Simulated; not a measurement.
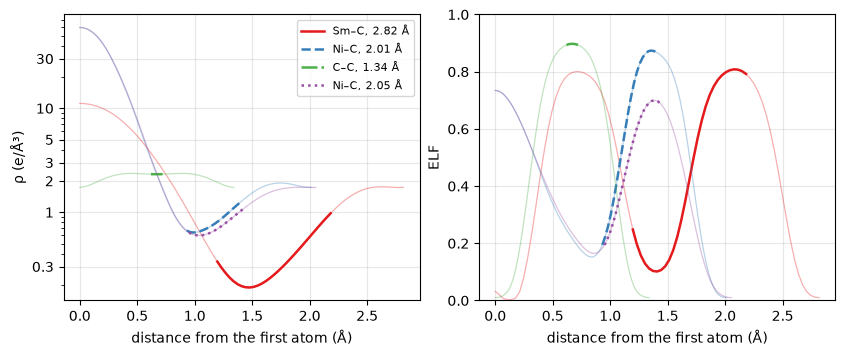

Figure 1: SmNiC2. Valence electron density and ELF along straight lines between neighbouring atoms. Thin, pale parts lie inside the atomic spheres.

Space group Amm2; a structure from a database of computed crystals, not necessarily the ambient phase; the SCF solution may not be the lowest one; no Hubbard U on the f states and no spin–orbit coupling; spin-polarised.

The calculation used an electronic-structure code, Kohn-Sham DFT of a periodic cell, BLYP, built-in PAW.

Core electrons are frozen (PAW), and the valence fields are smoothed inside the atomic spheres.

```
Sm Ni C
1.0
     3.91667    0.00000    0.00000
     0.00000    4.61650    0.00000
     0.00000    0.00000    6.22157
Sm Ni C
2 2 4
Direct
  0.00000 0.50000 0.49365
  0.00000 0.00000 0.99365
  0.50000 0.50000 0.11520
  0.50000 0.00000 0.61520
  0.50000 0.85501 0.30307
  0.50000 0.35501 0.80307
  0.50000 0.14499 0.30307
  0.50000 0.64499 0.80307
```

Compare the contacts.

Sm–C (2.82 Å): the density is about 0.19 e/Å³ at the midpoint; the ELF peaks at about 0.80 in the valence shell of C, 0.7 Å from its nucleus, and drops to about 0.10 between the two atoms (no localised pair shows between them).
Ni–C (2.01 Å): ρ at the midpoint is about 0.64 e/Å³; the ELF peaks at about 0.85 in the valence shell of C, 0.7 Å from its nucleus, and is about 0.30 at the midpoint.
C–C (1.34 Å): ρ is about 2.3 e/Å³ halfway; the ELF peaks at about 0.90 between the atoms.
Ni–C (2.05 Å): the density is about 0.6 e/Å³ at the midpoint; the ELF peaks at about 0.70 in the valence shell of C, 0.7 Å from its nucleus, and is about 0.25 at the midpoint.

The BLYP cell relaxation behind this (4 atoms in its input) needed 74 s (wall time) on 2 threads of Intel Xeon 6975P-C (Granite Rapids), with a peak memory of 0.61 GiB. The command was `dft run input.yaml --threads 2 --pin off --max-ram 5632MiB --backend cpu --events-out ev --progress --plain --runs-dir out`. The host was shared, and the program was a development build.
